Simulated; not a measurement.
# AgRh: 6 runs along one coordinate

System: AgRh (Pm, 2 atoms in the cell).
Method: Kohn-Sham DFT of a periodic cell, PBE, built-in PAW, no spin polarisation.

The 6 runs differ only in the geometry, by a strain of the cell at fixed fractional positions. Against run 4, the strain is εxy = η. The structure derives from a Materials Project entry.

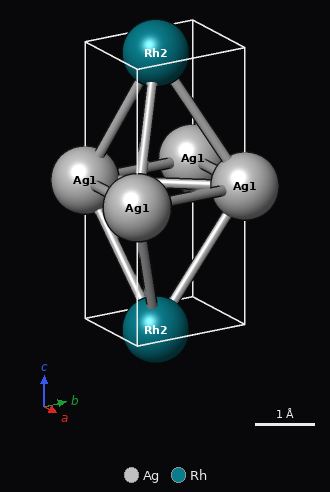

Figure 1. The structure of run 4 (ball-and-stick view of the cell of the calculation, seen slightly off an axis; atoms are numbered from 1 in the order of the input). An atom can appear more than once, as a periodic image.

## Input of run 4
```yaml
crystal:
  lattice:
    - [2.7775881998, 0.013887941, 0.0]
    - [-1.3767667902, 2.3985179718, 0.0]
    - [0.0, 0.0, 4.808602]
  atoms:
    - { symbol: Ag, position: [0.0, 0.0, 0.5] }
    - { symbol: Rh, position: [0.6666666667, 0.3333333333, 0.0] }
hamiltonian:
  xc: pbe
  pseudopotentials: { kind: paw }
kpoints:
  mp_grid: { grid: [9, 9, 5] }
scf:
  occupations: { method: fermi_dirac, width: 0.05 }
output:
  forces: true
  stress: true
  eigenvalues: true
```

Command:
```bash
dft run input.yaml --threads 2 --pin off --max-ram 5632MiB --backend cpu --events-out ev --progress --plain --runs-dir out
```

Lattice vectors (Å) and fractional positions of run 4:
```
   2.777588    0.013888    0.000000
  -1.376767    2.398518    0.000000
   0.000000    0.000000    4.808602
Ag  0.000000  0.000000  0.500000
Rh  0.666667  0.333333  0.000000
```

Run 3 differs from it as follows:
```diff
-    - [2.7775881998, 0.013887941, 0.0]
-    - [-1.3767667902, 2.3985179718, 0.0]
+    - [2.7775881998, -0.013887941, 0.0]
+    - [-1.4008214096, 2.4124059128, 0.0]
```

## Results, with one run withheld

| run | strain parameter η (%) | free energy per atom, from the lowest run given (meV) | pressure (GPa) |
| --- | --- | --- | --- |
| 1 | −2.5001 | 5.48 | −1.97 |
| 2 | −1.5000 | 1.09 | −2.16 |
| 3 | −1.0000 | ? | ? |
| 4 | 0.0000 | 0.00 | −2.20 |
| 5 | 0.5000 | 1.09 | −2.16 |
| 6 | 1.5000 | 5.48 | −1.97 |

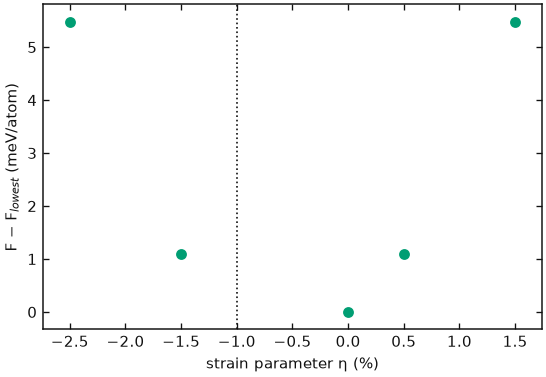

Figure 2. Free energy per atom of the runs given; the dotted line marks run 3.

What should run 3 give?

A cubic polynomial in the coordinate, fitted to the 5 runs given, misses them by under 0.01 meV per atom. With x = η + 0.4000, it reads F = −0.35522 + 0.29397 x + 1.4622 x² − 0.00035643 x³ (meV per atom). At run 3 it gives −0.01 meV per atom, and the run itself gives 0.00. The fit has its minimum at η = −0.5005 %.

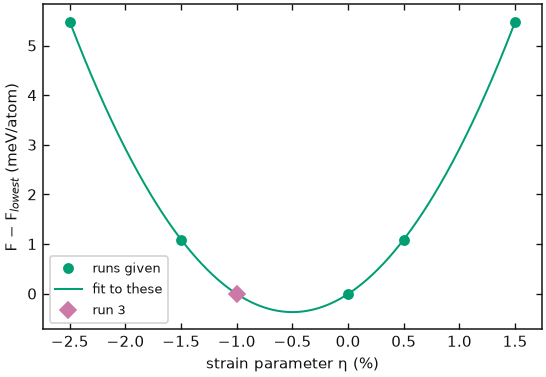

Figure 3. The fit and the withheld run.

## Output, shortened to warnings, some set-up lines, iterations and results (run 3)
```
Basis set: ecut = 420 eV, 645 PW (Γ), exchange–correlation on 40×40×72 points (8 copies of the dense FFT grid, shifted against one another)
Symmetry: 2 space group operations
k-points: 123 of 405 (time reversal used)
Initial density: superposition of atomic densities (neutral atoms: chi_scale 0, normalization atom), corrected by the library's trained network
[...]
SCF iter   1: F=—  HF=-13992.912663 eV  |F-HF|=—  |Δ(HF+E_count)|=         —  Δρ=8.55e-3  dr2=1.70e-2  ethr=1.77e-3  ⟨swp⟩=5.4  Hψ=10417  notcnv=0
SCF iter   2: F=—  HF=-13992.910329 eV  |F-HF|=—  |Δ(HF+E_count)|=   2.33e-3  Δρ=3.27e-3  dr2=4.73e-3  ethr=4.73e-5  ⟨swp⟩=1.0  Hψ=3695  notcnv=0
SCF iter   3: F=—  HF=-13992.909432 eV  |F-HF|=—  |Δ(HF+E_count)|=   8.97e-4  Δρ=1.45e-3  dr2=7.56e-4  ethr=1.31e-5  ⟨swp⟩=1.4  Hψ=3097  notcnv=0
SCF iter   4: F=—  HF=-13992.909294 eV  |F-HF|=—  |Δ(HF+E_count)|=   1.37e-4  Δρ=6.47e-4  dr2=9.59e-5  ethr=2.10e-6  ⟨swp⟩=1.5  Hψ=3144  notcnv=0
SCF iter   5: F=—  HF=-13992.909264 eV  |F-HF|=—  |Δ(HF+E_count)|=   3.04e-5  Δρ=3.02e-4  dr2=1.73e-5  ethr=2.66e-7  ⟨swp⟩=2.1  Hψ=4312  notcnv=0
SCF iter   6: F=—  HF=-13992.909263 eV  |F-HF|=—  |Δ(HF+E_count)|=   8.34e-7  Δρ=1.08e-4  dr2=3.10e-6  ethr=4.82e-8  ⟨swp⟩=1.9  Hψ=2957  notcnv=0
SCF iter   7: F=—  HF=-13992.909263 eV  |F-HF|=—  |Δ(HF+E_count)|=   2.66e-7  Δρ=6.02e-5  dr2=4.04e-7  ethr=8.62e-9  ⟨swp⟩=2.1  Hψ=3457  notcnv=0
SCF iter   8: F=-13992.909263 eV  HF=-13992.909263 eV  |F-HF|=9.40e-9  |Δ(HF+E_count)|=   3.29e-8  Δρ=1.18e-5  dr2=2.07e-8  ethr=2.78e-10  ⟨swp⟩=4.0  Hψ=8969  notcnv=0
SCF 1 converged in 8 iterations: F = -13992.909263 eV  dr2 = 2.07e-8
SCF converged after 8 iterations
Free energy (F): -13992.909263 eV
Harris-Foulkes:  -13992.909263 eV  (|F-HF|=9.40e-9)
Internal energy: -13992.880670 eV  (E = F + TS)
E sigma→0 (E₀):  -13992.894966 eV
Entropy (-TS):   -0.028593 eV (-14.296 meV/atom)
Fermi energy:    18.109251 eV
--- Per-component energies (eV) ---
  E_band       = -354.030026
  E_kinetic    = 1099.111278
  E_local      = -3885.725340  (includes V_loc(G=0)·N_el)
  E_nonlocal   = 436.294032
  E_hartree    = 1595.772289
  E_xc         = -405.773793
  E_vxc        = -512.110812  (∫ρ·V_xc dr)
  E_paw        = -7489.322824  (= ΣΔE_a)
  E_vpaw       = -683.143528  (= ΣTr[D̂ρ^β])
  E_aug_tail   = 0.001221  (compensation charges beyond the density's cutoff)
  E_ewald      = -5343.237531
  E_smearing   = -0.028593  (= −TS)
  E_closure    = 0.000000  (closes the sum)
  Σ components = -13992.909263   (vs F -13992.909263, Δ=0.00e0)
--- Forces (eV/Å), atoms counted from 1 ---
  atom   1  Ag    -0.01042741    -0.00014733     0.00000000
  atom   2  Rh     0.01042692     0.00014733     0.00000000
  max |Σ_I F_I| component: 4.89e-7 eV/Å
--- Stress (GPa, compression-positive) ---
       -2.257764       0.739861       0.000000
        0.739861      -2.252217       0.000000
        0.000000       0.000000      -2.095409
  P = ⅓ Tr σ = -2.2018 GPa (-22.018 kbar)
```

Timing: 6 timed runs behind this (PBE single point; inputs of 2 atoms) took 4.6 to 5 s of wall time each (median 4.7 s), on 2 threads of Arm Neoverse V1. The hosts were shared with other jobs. The program was a development build.
